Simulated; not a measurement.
# Bands of PbSe along high-symmetry lines

PbSe, tetragonal, space group I4/mmm (No. 139), with a = 4.278 Å and c = 23.988 Å. These bands were computed with LDA (a plane-wave cutoff of 420 eV and 6 × 6 × 6 k-points). Dots are the computed points. Zero is the top of the valence band.

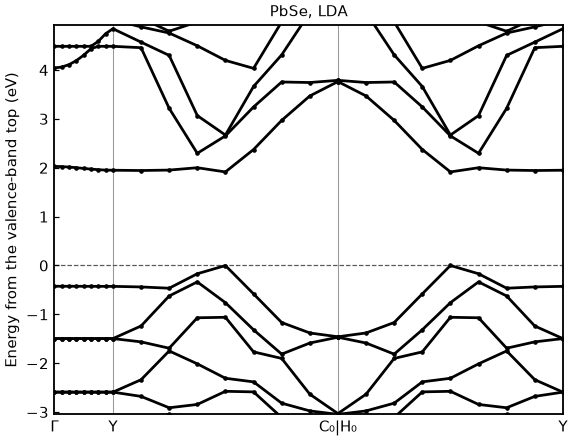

Along this path the valence-band top lies between H₀ and Y (about 50 % of the way from H₀) and the conduction-band bottom between Y and C₀ (about 50 % of the way from Y). The gap is 1.92 eV, only 1 meV less than the smallest vertical one. Another maximum, between Y and C₀ (about 50 % of the way from Y), lies only 1 meV lower. Gaps from LDA tend to fall short of measured ones, often by a third or more. The run leaves out spin–orbit coupling, which for Pb splits and shifts bands noticeably. This is not the usual form of PbSe, which has the space group Fm3̄m.

Run times and hardware (LDA, PbSe, 4 atoms, k-mesh 6×6×6, cutoff 420 eV), all on 2 threads of Intel Xeon Platinum 8488C (Sapphire Rapids), shared host:

| run | dense mesh | wall time |
| --- | --- | --- |
| cell relaxation | – | 32 s |
| SCF, dense-mesh levels and bands, from a saved state | 12×12×12 | 67 s |
